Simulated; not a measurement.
**Single-point calculation of TaN**

System: TaN (6 atoms in the cell).
Method: DFT, r2SCAN, plane waves, PAW, no spin polarisation.

The structure derives from an entry of the Crystallography Open Database. Figures and captions count atoms from 1; the log counts them from 0 in places.

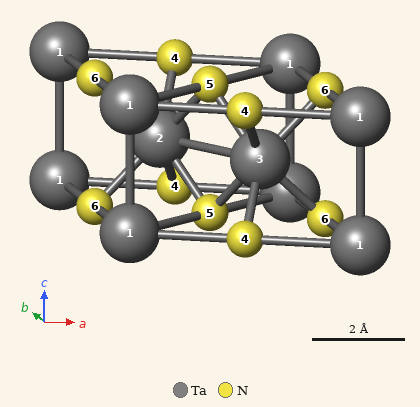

Figure 1. The input geometry (ball-and-stick view of the cell of the calculation, seen slightly off an axis; atoms are numbered from 1 in the order of the input).

**The input**
```yaml
crystal:
  lattice:
    - [5.1722519946, 0.0, 0.0]
    - [-2.5861259973, 4.4793016221, 0.0]
    - [0.0, 0.0, 2.8911774026]
  atoms:
    - { symbol: Ta, position: [0.0, 0.0, 0.0] }
    - { symbol: Ta, position: [0.3333333333, 0.6666666667, 0.5] }
    - { symbol: Ta, position: [0.6666666667, 0.3333333333, 0.5] }
    - { symbol: "N", position: [0.5, 0.0, 0.0] }
    - { symbol: "N", position: [0.5, 0.5, 0.0] }
    - { symbol: "N", position: [0.0, 0.5, 0.0] }
basis:
  ecutwfc: 500
kpoints:
  mp_grid: { grid: [9, 9, 12], shift: [0.5, 0.5, 0.5] }
hamiltonian:
  xc: r2scan
scf:
  occupations: { method: gaussian, width: 0.1 }
output:
  forces: true
  eigenvalues: true
  stress: true
```

Hardware: 1 thread of Arm Neoverse V1, 24 GiB of memory available, shared host.

Command:
```bash
dft run input.yaml --threads 1 --pin off --max-ram 2560MiB --backend cpu --events-out ev --progress --plain --runs-dir out
```

**The program's output**
```
Warning: crystal.symmetry: narrowed to the stabiliser of the k-point mesh — unitary ops 24 → 8; excluded 16 operations that carry a point of the 9×9×12 mesh (shift [0.5, 0.5, 0.5]) off the mesh (the run samples exactly the mesh kpoints.mp_grid names, as under crystal.symmetry.detect: false, and its converged state has the mesh's symmetry, not the crystal's; ε∞, the Born charges and the force constants of a linear response (`dielectric:` by the response, `phonons.method: dfpt`) are averaged over those of the crystal's operations that the state keeps within a tolerance, where `mesh_tensors`, `unaveraged_element` or `gamma_mean_max_change_ev_ang2` stands beside them; a row that `dielectric.field_direction` solves alone is averaged likewise, with nothing beside; a Γ-centred mesh of equal divisions is mapped onto itself by every operation and keeps the whole group, as does a half-shifted one under kpoints.further_shifts: images)
Engine: dft, aarch64-unknown-linux-gnu
Pseudopotentials: kind: paw
Pseudopotential: Ta, paw, valence charge 13, recommended cutoff 500 eV (meta_gga), Ta.paw
Pseudopotential: N, paw, valence charge 5, recommended cutoff 500 eV (meta_gga), N.paw
Functional definition: r2SCAN
  parameter k0 = 0.174
  parameter k1 = 0.065
  parameter a1 = 4.9479
  exchange = r2scan_x(k0 = k0, k1 = k1, a1 = a1)
  correlation = r2scan_c
Crystal: 6 atoms, lattice volume = 66.983 Å³
Basis set: ecut = 500 eV, 1727 PW (Γ), exchange–correlation on 160×160×96 points (64 copies of the dense FFT grid, shifted against one another)
Bands: 33, of which v1, the nominal top of the filled ones, is band 27 counted from 1 (26 counted from 0)
Symmetry: 8 space group operations
k-points: 150 of 972
Non-local potential: Ta, projectors of the file, l = 0: 3, l = 1: 2, l = 2: 2, l = 3: 1
Non-local potential: N, projectors of the file, l = 0: 2, l = 1: 2, l = 2: 1
PAW form: soft (Blöchl's): semilocal exchange-correlation on the pseudo side does not see the compensation charge
PAW frozen core: Ta, regenerated for the run's functional (the file was generated under x = pbe(κ = 0.804, μ = 0.2195149727645171), c = pbe(β = 0.06672455060314922))
PAW frozen core: N, regenerated for the run's functional (the file was generated under x = pbe(κ = 0.804, μ = 0.2195149727645171), c = pbe(β = 0.06672455060314922))
PAW one-centre angular grid: Ta, 590 points (default); XC on 160 Gauss nodes
PAW one-centre angular grid: N, 302 points (default); XC on 160 Gauss nodes
Initial density: superposition of atomic densities (neutral atoms: chi_scale 0, normalization atom), corrected by the library's trained network
Initial wavefunctions: pseudopotential atomic-orbital guess
Functional: x = r2scan, c = r2scan; τ floored in thin density (d = 2e-4 eV/Å³)
SCF iter   1: F=—  HF=-30992.411754 eV  |F-HF|=—  |Δ(HF+E_count)|=         —  Δρ=1.41e-2  dr2=1.78e-1  dr2_τ=5.00e-1  ethr=1.77e-3  ⟨swp⟩=5.9  Hψ=20523  notcnv=0
preconditioner: auto → Kerker (q_TF=auto, 2.632 Å⁻¹)  [metal: Δε(μ)=0.034 eV  Ē_g=10.062 eV  σ=0.100 eV  W_gap=0.19  n_scr=26 (ndim 8)  ℏωp=24.9 eV  f_vac=0.000  D(μ)=0.77/eV (n_scr^D=6)]
SCF iter   2: F=—  HF=-30992.607372 eV  |F-HF|=—  |Δ(HF+E_count)|=   1.96e-1  Δρ=8.44e-3  dr2=4.54e-2  dr2_τ=3.37e-3  ethr=3.30e-4  ⟨swp⟩=2.0  Hψ=9089  notcnv=0  defer=220
SCF iter   3: F=—  HF=-30992.611115 eV  |F-HF|=—  |Δ(HF+E_count)|=   3.74e-3  Δρ=2.61e-3  dr2=5.09e-3  dr2_τ=8.75e-4  ethr=8.40e-5  ⟨swp⟩=2.0  Hψ=6819  notcnv=0  defer=220
SCF iter   4: F=—  HF=-30992.610835 eV  |F-HF|=—  |Δ(HF+E_count)|=   2.80e-4  Δρ=9.18e-4  dr2=5.68e-4  dr2_τ=1.48e-4  ethr=9.42e-6  ⟨swp⟩=2.0  Hψ=6978  notcnv=0  defer=220
SCF iter   5: F=—  HF=-30992.610890 eV  |F-HF|=—  |Δ(HF+E_count)|=   5.49e-5  Δρ=2.71e-4  dr2=5.28e-5  dr2_τ=1.90e-6  ethr=1.05e-6  ⟨swp⟩=2.0  Hψ=6979  notcnv=0  defer=220
SCF iter   6: F=—  HF=-30992.610900 eV  |F-HF|=—  |Δ(HF+E_count)|=   1.01e-5  Δρ=5.14e-5  dr2=2.25e-6  dr2_τ=1.70e-7  ethr=9.77e-8  ⟨swp⟩=2.0  Hψ=7577  notcnv=0  defer=219
SCF iter   7: F=-30992.610900 eV  HF=-30992.610900 eV  |F-HF|=1.18e-8  |Δ(HF+E_count)|=   1.64e-7  Δρ=9.09e-6  dr2=4.41e-8  dr2_τ=4.11e-9  ethr=1.85e-10  ⟨swp⟩=9.4  Hψ=24767  notcnv=0
SCF 1 converged in 7 iterations: F = -30992.610900 eV  dr2 = 4.41e-8
  greatest PAW one-centre occupation: 0.998 electrons in one spin orbital (limit 2), on the Ta atom at site 2 (counted from 0), in its partial waves of l = 0
```

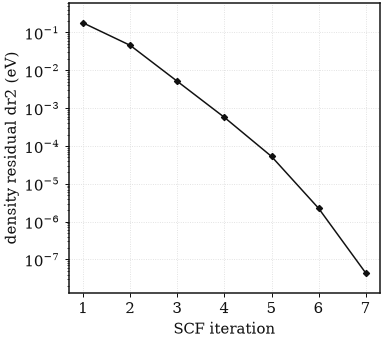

Figure 2. Convergence of the self-consistent field: density residual dr2 against the SCF iteration. The residual falls at every step.

```
SCF converged after 7 iterations
Free energy (F): -30992.610900 eV
Harris-Foulkes:  -30992.610900 eV  (|F-HF|=1.18e-8)
Internal energy: -30992.606454 eV  (E = F + TS)
E sigma→0 (E₀):  -30992.608677 eV
Entropy (-TS):   -0.004446 eV (-0.741 meV/atom)
Fermi energy:    19.843787 eV
--- Per-component energies (eV) ---
  E_band       = -249.939002
  E_kinetic    = 1507.862057
  E_local      = -2045.022301  (includes V_loc(G=0)·N_el)
  E_nonlocal   = 180.202878
  E_hartree    = 703.561305
  E_xc         = -797.157093
  E_vxc        = -925.596526  (∫ρ·V_xc dr)
  E_paw        = -25657.054463  (= ΣΔE_a)
  E_vpaw       = -422.230744  (= ΣTr[D̂ρ^β])
  E_aug_tail   = 0.000354  (compensation charges beyond the density's cutoff)
  E_vtau       = 47.718517  (kinetic-family band-sum trace: ∫τ·v_τ [+ j·A + Jᵃ·Aᵃ] dr)
  E_ewald      = -4882.641656
  E_core_change = -2.357535  (= ΣΔE_core)
  E_smearing   = -0.004446  (= −TS)
  E_closure    = 0.000000  (closes the sum)
  Σ components = -30992.610900   (vs F -30992.610900, Δ=0.00e0)
--- Forces (eV/Å), atoms counted from 1 ---
  atom   1  Ta     0.00000000     0.00000000     0.00000000
  atom   2  Ta     0.00787017    -0.00454384     0.00000000
  atom   3  Ta    -0.00787017     0.00454384     0.00000000
  atom   4  N      0.00000000     0.00000000     0.00000000
  atom   5  N      0.00000000    -0.00000000     0.00000000
  atom   6  N      0.00000000    -0.00000000     0.00000000
  max |Σ_I F_I| component: 3.16e-30 eV/Å
--- Stress (GPa, compression-positive) ---
        9.213405       0.092136       0.000000
        0.092136       9.319795       0.000000
        0.000000       0.000000      10.354979
  P = ⅓ Tr σ = 9.6294 GPa (96.294 kbar)
--- Band table (eV; the first three rows and the last of 150) ---
  k-point 0: bands = ["-51.3203", "-51.2695", "-50.8734", "-17.6161", "-17.6050", "-17.1749", "-17.1709", "-16.9655", "-16.8177", "-16.8174", "-16.8087", "-15.9570", "0.3769", "3.4326", "3.5404", "9.3790", "12.0858", "12.3011", "13.2727", "13.3173", "14.1410", "16.0625", "16.3836", "16.4472", "16.6256", "18.0370", "18.8756", "19.3562", "20.9894", "21.0403", "21.7332", "21.9128", "22.3746"]
  k-point 1: bands = ["-51.3134", "-51.2627", "-50.8675", "-17.5923", "-17.5813", "-17.1536", "-17.1488", "-17.1065", "-16.9412", "-16.8123", "-16.8051", "-16.0563", "0.6935", "3.3066", "3.3886", "9.8652", "12.1072", "12.2947", "13.1933", "13.2411", "13.8910", "15.5055", "15.7896", "16.5651", "16.7660", "18.5581", "19.1500", "19.5704", "20.6882", "20.7332", "21.9401", "22.2348", "22.6062"]
  k-point 2: bands = ["-51.3013", "-51.2510", "-50.8573", "-17.5507", "-17.5401", "-17.3419", "-17.1502", "-17.1151", "-17.1092", "-16.8054", "-16.8000", "-16.2248", "1.2613", "3.0813", "3.1277", "10.7588", "12.0488", "12.2120", "13.0774", "13.1386", "13.1589", "15.0227", "15.1669", "16.9742", "17.2839", "19.4129", "19.4262", "19.6761", "19.8763", "20.1152", "22.2276", "22.7814", "22.9754"]
  k-point 149: bands = ["-51.2521", "-51.2350", "-50.8295", "-17.8790", "-17.7726", "-17.4610", "-17.3346", "-17.1077", "-16.9551", "-16.8036", "-16.7824", "-16.6447", "2.4656", "2.5826", "3.0380", "11.0758", "11.7074", "12.1245", "12.3929", "12.8560", "13.1956", "14.7307", "15.0835", "16.1946", "16.6311", "17.6542", "18.5667", "21.0911", "21.4546", "23.1153", "23.5906", "23.5928", "23.6977"]
```

**Key numbers**

```csv
quantity,value
outcome,converged
space group (tolerance 0.01 Å),P6/mmm (191)
electrons treated,54
free energy,−30992.6109 eV
Fermi energy,19.844 eV
gap on the k-point mesh,none (metallic)
pressure,9.63 GPa
largest force (length of the vector),0.009 eV/Å
wall time,46 s
peak memory,0.71 GiB
```

**Notes**

Settings chosen away from the usual ones: kpoints.mp_grid.shift set to [0.5, 0.5, 0.5]. The program warns: the k-point mesh lowers the symmetry that the run can use. Spin–orbit coupling is left out, which matters for Ta. The cell is under a pressure of 9.6 GPa at this level, so it is not at its equilibrium volume.
